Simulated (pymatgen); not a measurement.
# Diffraction lines of PdGe

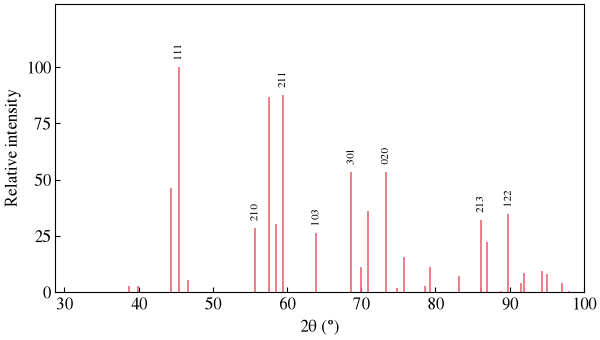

PdGe, orthorhombic, space group Pnma (No. 62), a = 5.782 Å, b = 3.481 Å and c = 6.259 Å. This is a computed pattern, not a measured one: kinematic neutron intensities for neutrons of 2.0775 Å from 0° to 100°, with the atoms at rest, nuclear scattering alone. Lines under 0.5 % of the strongest are left out.

The strongest line is (111) at 2θ = 45.39°, which by Bragg's law belongs to a spacing of 2.692 Å. The next strongest, (211) at 59.43°, reaches 88 % of it. Towards low angles the pattern ends with (002) at 38.77°, from planes 3.130 Å apart.

Cost of the run (pymatgen, neutron powder pattern, GePd): 1.2 s of wall time on 1 thread of Arm Neoverse V2, shared host.
